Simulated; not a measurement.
Run report: Ti3O5, geometry relaxation (part 1 of 3)

- system: Ti3O5 (16 atoms in the cell)
- method: DFT PBE+U, scalar-relativistic, plane waves, PAW, Ueff = 3 eV on Ti d, spin-polarised

The structure derives from a Materials Project entry. Figures and captions count atoms from 1; the log counts them from 0 in places.

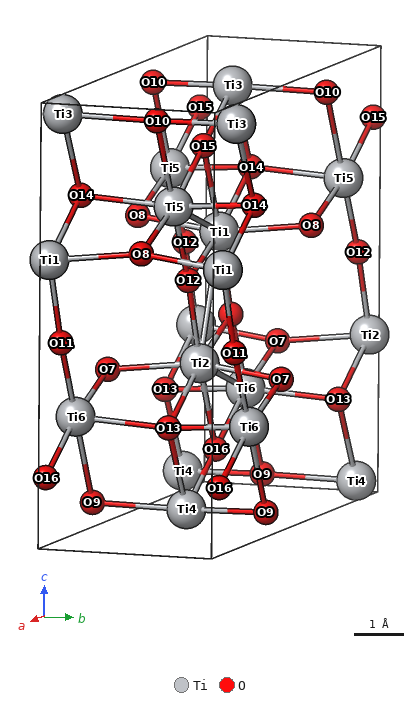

**Figure 1.** The starting structure (ball-and-stick view of the cell 2 times as large as that of the calculation, set on its symmetry axes, seen slightly off an axis; atoms are numbered from 1 in the order of the input). An atom can appear more than once, as a periodic image.

### The input
```yaml
crystal:
  lattice:
    - [4.8631226661, -1.91847753, 0.0]
    - [4.8631226661, 1.91847753, 0.0]
    - [-0.1877747363, 0.0, 9.3123539453]
  atoms:
    - { symbol: Ti, position: [0.94369757, 0.94369757, 0.63912018], spin: 0.34 }
    - { symbol: Ti, position: [0.05630243, 0.05630243, 0.36087982], spin: 0.41 }
    - { symbol: Ti, position: [0.8693972, 0.8693972, 0.95546325], spin: 0.61 }
    - { symbol: Ti, position: [0.1306028, 0.1306028, 0.04453675], spin: -0.57 }
    - { symbol: Ti, position: [0.22079518, 0.22079518, 0.73684066], spin: 0.4 }
    - { symbol: Ti, position: [0.77920482, 0.77920482, 0.26315934], spin: 0.39 }
    - { symbol: O, position: [0.587387, 0.587387, 0.3404664] }
    - { symbol: O, position: [0.412613, 0.412613, 0.6595336] }
    - { symbol: O, position: [0.67356957, 0.67356957, 0.05514258] }
    - { symbol: O, position: [0.32643043, 0.32643043, 0.94485742] }
    - { symbol: O, position: [0.87066091, 0.87066091, 0.44262717] }
    - { symbol: O, position: [0.12933909, 0.12933909, 0.55737283] }
    - { symbol: O, position: [0.24182545, 0.24182545, 0.24359318] }
    - { symbol: O, position: [0.75817455, 0.75817455, 0.75640682] }
    - { symbol: O, position: [0.0429801, 0.0429801, 0.84647415] }
    - { symbol: O, position: [0.9570199, 0.9570199, 0.15352585] }
basis:
  ecutwfc: 420
  ecutrho_ratio: 4
kpoints:
  mp_grid: { grid: [6, 6, 2] }
hamiltonian:
  xc: pbe
  hubbard: { sites: [{ species: Ti, l: d, u_eff: 3.0 }] }
scf:
  occupations: { method: gaussian, width: 0.05 }
  lower_state_search: "off"
output:
  forces: true
  stress: true
  eigenvalues: true
  populations: true
magnetization:
  spin_polarized: true
relax:
  f_tol: 0.04
  max_steps: 40
  cell: { stress_tol: 0.4, fix: [volume] }
checkpoint:
  read: start.run
  write: ck
  compress: false
  write_wavefunctions: false
  write_every: 100000
```

Machine: 8 threads of Arm Neoverse N1, 98 GiB of memory available, shared host.

Command:
```bash
dft run input.yaml --threads 8 --pin off --max-ram 22528MiB --backend cpu --events-out ev --progress --plain --runs-dir out
```

### Log
```
Warning: checkpoint.read: spin seed differs: saved 97fe09b4203f…, current 58f9e35a362e…; the loaded state replaces the seed-built initial guess (but the starting_ns of a DFT+U solve that opens without the state's occupation matrices), so the run may converge into the producing seed's basin, or, where the symmetry group that follows from this deck's starting moments and starting_ns does not hold the saved magnetisation, lose that magnetisation at its first build. Where atoms have moved since the state was saved, this difference can also decide whether moments are moved with them. A self-consistent run of this deck without the state starts from its starting moments and, under a DFT+U term, its starting_ns
Ti: projections on atomic orbitals take those of the free atom [Ne] 3s2 3p6 3d2 4s2, of charge +0.00 (hamiltonian.pseudopotentials.projection_atoms); the dataset's partial waves leave at most 4.1e-7 of an orbital's norm unspanned inside its sphere
O: projections on atomic orbitals take those of the free atom [He] 2s2 2p4, of charge +0.00 (hamiltonian.pseudopotentials.projection_atoms); the dataset's partial waves leave at most 1.9e-8 of an orbital's norm unspanned inside its sphere
Engine: dft, aarch64-unknown-linux-gnu
Pseudopotentials: kind: paw
Pseudopotential: Ti, paw, valence charge 12, recommended cutoff 420 eV (normal), Ti.paw
Pseudopotential: O, paw, valence charge 6, recommended cutoff 420 eV (normal), O.paw
Functional definition: PBE
  parameter kappa = 0.804
  parameter beta = 0.06672455060314922
  exchange = pbe_x(kappa = kappa, mu = beta*pi^2/3)
  correlation = pbe_c(beta = beta)
Crystal: 16 atoms, lattice volume = 173.765 Å³
Basis set: ecut = 420 eV, 3409 PW (Γ), exchange–correlation on 72×72×128 points (8 copies of the dense FFT grid, shifted against one another)
Bands: 84, of which v1, the nominal top of the filled ones, is band 66 counted from 1 (65 counted from 0)
Symmetry: 2 space group operations
Space group: Cm (ITA 8), of the structure as read, at distance tolerance 5.6e-5 Å
Magnetic group: BNS 8.32 (UNI 39), of the structure as read, at distance tolerance 5.6e-5 Å
k-points: 26 of 72 (time reversal used)
Non-local potential: Ti, projectors of the file, l = 0: 3, l = 1: 2, l = 2: 3, l = 3: 1
Non-local potential: O, projectors of the file, l = 0: 2, l = 1: 2, l = 2: 1
PAW form: soft (Blöchl's): semilocal exchange-correlation on the pseudo side does not see the compensation charge
PAW one-centre angular grid: Ti, 590 points (default); XC on 64 Gauss nodes
PAW one-centre angular grid: O, 110 points (default); XC on 64 Gauss nodes
Initial density: read from a saved state, or passed on in memory by an earlier SCF of this step, an earlier step, the calling program or the single point that the run made first
Stability of the state it starts from, as read at its close in the collinear treatment: not read negative (Ritz values of 1 − χ₀K, real part plus size of imaginary part, from 0.15 to 0.20, by its mixing steps under the symmetry group of the SCF that read it); nothing settles its magnetic order
Starting moments: Σ|m| = 2.72 μB on 6 of 16 sites; this step starts from the density that it was given
Initial wavefunctions: pseudopotential atomic-orbital guess
Functional: x = pbe(κ = 0.804, μ = 0.2195149727645171), c = pbe(β = 0.06672455060314922)
iter 1 solved again at ethr=1.97e-8 eV; its pass at ethr=3.10e-3 eV (dr2=2.61e-5 eV) is discarded
SCF iter   1: F=—  HF=-20679.519012 eV  |F-HF|=—  |Δ(HF+E_count)|=         —  Δρ=7.89e-7 (↑7.89e-7 ↓6.12e-7)  dr2=5.67e-9  dr2_m=2.48e-10  M=2.000 μB ∫|m|=3.893 μB  β_m=0.30  ethr=1.97e-8  ⟨swp⟩=4.2  Hψ=29536  notcnv=0
preconditioner: auto → Resta (q_TF=auto, 2.606 Å⁻¹)  ε∞=7.2  [insulator: Δε(μ)=0.206 eV  Ē_g=10.366 eV  σ=0.050 eV  W_gap=1.00  n_scr=46 (ndim 8)  ℏωp=25.8 eV  f_vac=0.063  D(μ)=0.02/eV (n_scr^D=0)  ε∞_Penn≈7.2]
spin=Collinear: Resta preconditioning applied to the charge; magnetization (m = ρ↑ − ρ↓) channel mixes plain (no charge-response kernel on spin).
SCF iter   2: F=-20679.519012 eV  HF=-20679.519012 eV  |F-HF|=5.38e-10  |Δ(HF+E_count)|=  6.98e-10  Δρ=6.32e-7 (↑6.32e-7 ↓4.69e-7)  dr2=2.69e-9  dr2_m=1.59e-10  M=2.000 μB ∫|m|=3.893 μB  ethr=4.30e-12  ⟨swp⟩=8.3  Hψ=15885  notcnv=0
SCF 1 converged in 2 iterations: F = -20679.519012 eV  dr2 = 2.69e-9
  greatest PAW one-centre occupation: 0.999 electrons in one spin orbital (limit 2), on the Ti atom at site 0 (counted from 0), in its partial waves of l = 0
relax step   1: F+E_penalty+E_count = -20679.51901201 eV  Δ(F+E_penalty+E_count) = +0.000e0 eV  max|allowed force component| = 8.109e-1 eV/Å  Δτ_max = 0.0000 Å  P = +9.881 GPa  Ω = 173.765 Å³  fix = [volume]  reactions: volume +9.881 GPa  (2 SCF iters, dr2 threshold 1.00e-7 eV, accepted)
Basis set: ecut = 420 eV, 3405 PW (Γ), exchange–correlation on 72×72×128 points (8 copies of the dense FFT grid, shifted against one another)
Initial density: handed on by an earlier stage of this run
Initial wavefunctions: those handed on with the density
iter 1 solved again at ethr=4.60e-5 eV; its pass at ethr=3.10e-3 eV (dr2=6.07e-2 eV) is discarded
SCF iter   1: F=—  HF=-20679.664204 eV  |F-HF|=—  |Δ(HF+E_count)|=         —  Δρ=4.52e-3 (↑4.52e-3 ↓3.03e-3)  dr2=6.32e-2  dr2_m=7.26e-3  M=2.000 μB ∫|m|=3.932 μB  β_m=0.30  ethr=4.60e-5  ⟨swp⟩=2.5  Hψ=21363  notcnv=0  defer=2
preconditioner: auto → Resta (q_TF=auto, 2.606 Å⁻¹)  ε∞=7.2  [insulator: Δε(μ)=0.267 eV  Ē_g=10.395 eV  σ=0.050 eV  W_gap=1.00  n_scr=46 (ndim 8)  ℏωp=25.8 eV  f_vac=0.064  D(μ)=0.00/eV (n_scr^D=0)  ε∞_Penn≈7.2]
spin=Collinear: Resta preconditioning applied to the charge; magnetization (m = ρ↑ − ρ↓) channel mixes plain (no charge-response kernel on spin).
SCF iter   2: F=—  HF=-20679.664083 eV  |F-HF|=—  |Δ(HF+E_count)|=   1.21e-4  Δρ=2.91e-3 (↑2.91e-3 ↓2.05e-3)  dr2=1.78e-2  dr2_m=3.70e-3  M=2.000 μB ∫|m|=3.941 μB  β_m=0.48  ethr=4.60e-5  ⟨swp⟩=2.5  Hψ=5957  notcnv=0  defer=1
SCF iter   3: F=—  HF=-20679.669180 eV  |F-HF|=—  |Δ(HF+E_count)|=   5.10e-3  Δρ=1.20e-3 (↑1.20e-3 ↓8.80e-4)  dr2=3.27e-3  dr2_m=6.90e-4  M=2.000 μB ∫|m|=3.953 μB  β_m=0.58  ethr=1.35e-5  ⟨swp⟩=2.4  Hψ=6647  notcnv=0  defer=1
SCF iter   4: F=—  HF=-20679.670624 eV  |F-HF|=—  |Δ(HF+E_count)|=   1.44e-3  Δρ=2.72e-4 (↑2.72e-4 ↓2.30e-4)  dr2=2.37e-4  dr2_m=3.13e-5  M=2.000 μB ∫|m|=3.965 μB  β_m=0.62  ethr=2.48e-6  ⟨swp⟩=2.2  Hψ=7409  notcnv=0  defer=1
SCF iter   5: F=—  HF=-20679.670909 eV  |F-HF|=—  |Δ(HF+E_count)|=   2.85e-4  Δρ=2.20e-4 (↑2.20e-4 ↓1.09e-4)  dr2=1.49e-4  dr2_m=2.07e-5  M=2.000 μB ∫|m|=3.966 μB  β_m=0.67  ethr=1.79e-7  ⟨swp⟩=2.1  Hψ=7115  notcnv=0  defer=1
SCF iter   6: F=—  HF=-20679.670940 eV  |F-HF|=—  |Δ(HF+E_count)|=   3.07e-5  Δρ=7.47e-5 (↑7.47e-5 ↓6.29e-5)  dr2=2.00e-5  dr2_m=1.76e-6  M=2.000 μB ∫|m|=3.967 μB  β_m=0.67  ethr=1.13e-7  ⟨swp⟩=2.0  Hψ=6316  notcnv=0  defer=1
SCF iter   7: F=—  HF=-20679.670948 eV  |F-HF|=—  |Δ(HF+E_count)|=   8.86e-6  Δρ=7.35e-5 (↑7.35e-5 ↓1.95e-5)  dr2=1.63e-5  dr2_m=2.08e-6  M=2.000 μB ∫|m|=3.968 μB  β_m=0.77  ethr=1.51e-8  ⟨swp⟩=2.1  Hψ=7008  notcnv=0  defer=1
SCF iter   8: F=—  HF=-20679.670953 eV  |F-HF|=—  |Δ(HF+E_count)|=   4.56e-6  Δρ=4.48e-5 (↑4.48e-5 ↓1.97e-5)  dr2=6.79e-6  dr2_m=7.02e-7  M=2.000 μB ∫|m|=3.968 μB  β_m=0.87  ethr=1.24e-8  ⟨swp⟩=2.0  Hψ=5930  notcnv=0  defer=1
SCF iter   9: F=—  HF=-20679.670955 eV  |F-HF|=—  |Δ(HF+E_count)|=   1.88e-6  Δρ=3.00e-5 (↑3.00e-5 ↓1.19e-5)  dr2=2.92e-6  dr2_m=2.82e-7  M=2.000 μB ∫|m|=3.968 μB  β_m=0.86  ethr=5.15e-9  ⟨swp⟩=2.0  Hψ=6896  notcnv=0  defer=1
iter 10 did not close the SCF: its close was put off until two iterations running show no level that it waits for move by more than its bar (scf_convergence_deferred on its scf_iter line)
SCF iter  10: F=-20679.670955 eV  HF=-20679.670955 eV  |F-HF|=7.71e-8  |Δ(HF+E_count)|=   4.99e-7  Δρ=1.07e-5 (↑1.07e-5 ↓5.51e-6)  dr2=3.00e-7  dr2_m=4.51e-8  M=2.000 μB ∫|m|=3.968 μB  β_m=0.93  ethr=1.21e-9  ⟨swp⟩=8.3  Hψ=18001  notcnv=0
iter 11 did not close the SCF: its close was put off until two iterations running show no level that it waits for move by more than its bar (scf_convergence_deferred on its scf_iter line)
SCF iter  11: F=-20679.670956 eV  HF=-20679.670956 eV  |F-HF|=2.93e-8  |Δ(HF+E_count)|=   2.55e-7  Δρ=5.83e-6 (↑5.83e-6 ↓2.72e-6)  dr2=9.54e-8  dr2_m=1.09e-8  M=2.000 μB ∫|m|=3.968 μB  β_m=0.97  ethr=2.27e-10  ⟨swp⟩=1.5  Hψ=12524  notcnv=0
SCF iter  12: F=-20679.670956 eV  HF=-20679.670956 eV  |F-HF|=2.81e-8  |Δ(HF+E_count)|=   8.82e-8  Δρ=3.62e-6 (↑3.62e-6 ↓2.35e-6)  dr2=5.01e-8  dr2_m=3.41e-9  M=2.000 μB ∫|m|=3.968 μB  ethr=7.22e-11  ⟨swp⟩=1.1  Hψ=12455  notcnv=0
SCF 2 converged in 12 iterations: F = -20679.670956 eV  dr2 = 5.01e-8
relax step   2: F+E_penalty+E_count = -20679.67095566 eV  Δ(F+E_penalty+E_count) = -1.519e-1 eV  max|allowed force component| = 3.136e-1 eV/Å  Δτ_max = 0.0489 Å  P = +10.469 GPa  Ω = 173.765 Å³  energy of the carried Pulay correction = +2.429e-16 eV  fix = [volume]  reactions: volume +10.469 GPa  (12 SCF iters, dr2 threshold 1.60e-6 eV, accepted)
[... from here on the SCF iterations and repeated set-up lines of each step are left out, up to the last step ...]
SCF 3 converged in 12 iterations: F = -20679.702516 eV  dr2 = 6.80e-8
relax step   3: F+E_penalty+E_count = -20679.70251564 eV  Δ(F+E_penalty+E_count) = -3.156e-2 eV  max|allowed force component| = 2.651e-1 eV/Å  Δτ_max = 0.0386 Å  P = +11.071 GPa  Ω = 173.765 Å³  energy of the carried Pulay correction = -3.644e-16 eV  fix = [volume]  reactions: volume +11.071 GPa  (12 SCF iters, dr2 threshold 1.60e-6 eV, accepted)
SCF 4 converged in 10 iterations: F = -20679.709700 eV  dr2 = 4.96e-7
relax step   4: F+E_penalty+E_count = -20679.70969993 eV  Δ(F+E_penalty+E_count) = -7.184e-3 eV  max|allowed force component| = 2.361e-1 eV/Å  Δτ_max = 0.0122 Å  P = +11.254 GPa  Ω = 173.765 Å³  energy of the carried Pulay correction = -3.644e-16 eV  fix = [volume]  reactions: volume +11.254 GPa  (10 SCF iters, dr2 threshold 1.60e-6 eV, accepted)
SCF 5 converged in 14 iterations: F = -20679.671102 eV  dr2 = 1.22e-7
relax step   5: F+E_penalty+E_count = -20679.67110184 eV  Δ(F+E_penalty+E_count) = +3.860e-2 eV  max|allowed force component| = 7.361e-1 eV/Å  Δτ_max = 0.0944 Å  P = +12.919 GPa  Ω = 173.765 Å³  energy of the carried Pulay correction = -4.858e-16 eV  fix = [volume]  (14 SCF iters, dr2 threshold 1.60e-6 eV, rejected (line search))
SCF 6 converged in 18 iterations: F = -20679.723259 eV  dr2 = 3.70e-10
relax step   6: F+E_penalty+E_count = -20679.72325856 eV  Δ(F+E_penalty+E_count) = -1.356e-2 eV  max|allowed force component| = 2.057e-1 eV/Å  Δτ_max = 0.0255 Å  P = +11.555 GPa  Ω = 173.765 Å³  energy of the carried Pulay correction = -1.215e-16 eV  fix = [volume]  reactions: volume +11.555 GPa  (18 SCF iters, accepted)
SCF 7 converged in 14 iterations: F = -20679.671402 eV  dr2 = 1.98e-7
relax step   7: F+E_penalty+E_count = -20679.67140227 eV  Δ(F+E_penalty+E_count) = +5.186e-2 eV  max|allowed force component| = 9.155e-1 eV/Å  Δτ_max = 0.0976 Å  P = +12.976 GPa  Ω = 173.765 Å³  energy of the carried Pulay correction = -4.858e-16 eV  fix = [volume]  (14 SCF iters, dr2 threshold 1.60e-6 eV, rejected (line search))
SCF 8 converged in 16 iterations: F = -20679.729976 eV  dr2 = 4.67e-9
relax step   8: F+E_penalty+E_count = -20679.72997626 eV  Δ(F+E_penalty+E_count) = -6.718e-3 eV  max|allowed force component| = 1.995e-1 eV/Å  Δτ_max = 0.0488 Å  P = +12.170 GPa  Ω = 173.765 Å³  energy of the carried Pulay correction = -3.644e-16 eV  fix = [volume]  reactions: volume +12.170 GPa  (16 SCF iters, accepted)
SCF 9 converged in 7 iterations: F = -20679.734301 eV  dr2 = 1.36e-7
relax step   9: F+E_penalty+E_count = -20679.73430123 eV  Δ(F+E_penalty+E_count) = -4.325e-3 eV  max|allowed force component| = 5.838e-2 eV/Å  Δτ_max = 0.0147 Å  P = +12.058 GPa  Ω = 173.765 Å³  fix = [volume]  reactions: volume +12.058 GPa  (7 SCF iters, dr2 threshold 1.60e-6 eV, accepted)
SCF 10 converged in 10 iterations: F = -20679.735076 eV  dr2 = 2.97e-8
relax step  10: F+E_penalty+E_count = -20679.73507563 eV  Δ(F+E_penalty+E_count) = -7.744e-4 eV  max|allowed force component| = 4.911e-2 eV/Å  Δτ_max = 0.0080 Å  P = +12.068 GPa  Ω = 173.765 Å³  energy of the carried Pulay correction = -6.073e-16 eV  fix = [volume]  reactions: volume +12.068 GPa  (10 SCF iters, dr2 threshold 2.13e-7 eV, accepted)
SCF 11 converged in 10 iterations: F = -20679.735620 eV  dr2 = 3.22e-8
relax step  11: F+E_penalty+E_count = -20679.73561989 eV  Δ(F+E_penalty+E_count) = -5.443e-4 eV  max|allowed force component| = 3.090e-2 eV/Å  Δτ_max = 0.0056 Å  P = +12.110 GPa  Ω = 173.765 Å³  fix = [volume]  reactions: volume +12.110 GPa  (10 SCF iters, dr2 threshold 1.51e-7 eV, accepted)
Initial wavefunctions: pseudopotential atomic-orbital guess (no wavefunctions were taken with the density)
iter 1 solved again at ethr=2.01e-8 eV; its pass at ethr=3.10e-3 eV (dr2=2.66e-5 eV) is discarded
SCF iter   1: F=—  HF=-20679.735364 eV  |F-HF|=—  |Δ(HF+E_count)|=         —  Δρ=5.11e-5 (↑5.11e-5 ↓5.02e-5)  dr2=7.64e-7  dr2_m=3.27e-8  M=2.000 μB ∫|m|=3.976 μB  β_m=0.30  ethr=2.01e-8  ⟨swp⟩=4.0  Hψ=29615  notcnv=0
preconditioner: auto → Resta (q_TF=auto, 2.606 Å⁻¹)  ε∞=7.1  [insulator: Δε(μ)=0.188 eV  Ē_g=10.461 eV  σ=0.050 eV  W_gap=0.99  n_scr=46 (ndim 8)  ℏωp=25.8 eV  f_vac=0.068  D(μ)=0.04/eV (n_scr^D=0)  ε∞_Penn≈7.1]
spin=Collinear: Resta preconditioning applied to the charge; magnetization (m = ρ↑ − ρ↓) channel mixes plain (no charge-response kernel on spin).
SCF iter   2: F=—  HF=-20679.735675 eV  |F-HF|=—  |Δ(HF+E_count)|=   3.11e-4  Δρ=3.61e-5 (↑3.61e-5 ↓3.54e-5)  dr2=3.84e-7  dr2_m=1.75e-8  M=2.000 μB ∫|m|=3.976 μB  β_m=0.65  ethr=5.79e-10  ⟨swp⟩=2.0  Hψ=5115  notcnv=0
SCF iter   3: F=—  HF=-20679.735776 eV  |F-HF|=—  |Δ(HF+E_count)|=   1.00e-4  Δρ=2.13e-6 (↑2.13e-6 ↓1.11e-6)  dr2=1.04e-8  dr2_m=1.29e-9  M=2.000 μB ∫|m|=3.976 μB  β_m=0.70  ethr=2.91e-10  ⟨swp⟩=2.0  Hψ=6550  notcnv=0
SCF iter   4: F=-20679.735776 eV  HF=-20679.735776 eV  |F-HF|=1.94e-8  |Δ(HF+E_count)|=   9.88e-9  Δρ=1.53e-6 (↑1.53e-6 ↓7.09e-7)  dr2=3.83e-9  dr2_m=8.34e-10  M=2.000 μB ∫|m|=3.976 μB  ethr=7.76e-12  ⟨swp⟩=6.1  Hψ=14458  notcnv=0
SCF 12 converged in 4 iterations: F = -20679.735776 eV  dr2 = 3.83e-9
relax step  12: F+E_penalty+E_count = -20679.73577577 eV  Δ(F+E_penalty+E_count) = -1.559e-4 eV  max|allowed force component| = 3.099e-2 eV/Å  Δτ_max = 0.0000 Å  P = +12.113 GPa  Ω = 173.765 Å³  fix = [volume]  reactions: volume +12.113 GPa  stress off target by 4.79e-2 GPa on what of the cell is left free  SCF on the basis re-selected at this cell (its energy is not comparable with the rows above)  (4 SCF iters)
```

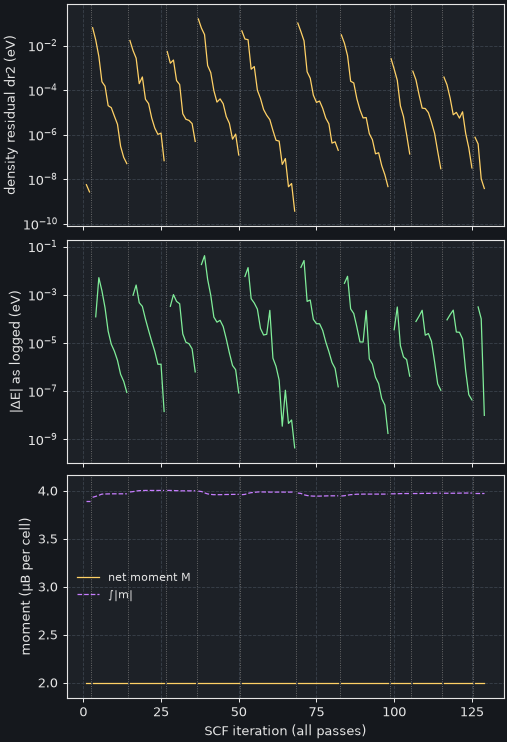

**Figure 2.** Convergence of the self-consistent field: density residual dr2, size of the energy change and magnetic moment against the SCF iteration. The dotted lines part the SCF passes of the relaxation: geometry steps, rejected trials and re-solves on a re-selected basis. The 12 passes take 2 to 18 iterations each, 129 in all. The net moment stays at 2.0 μB per cell.

Time and hardware: the PBE+U fixed-volume relaxation behind this (16 atoms in its input) needed 6.5 min on 8 threads of Arm Neoverse N1. The machine was shared, and the program was a development build.
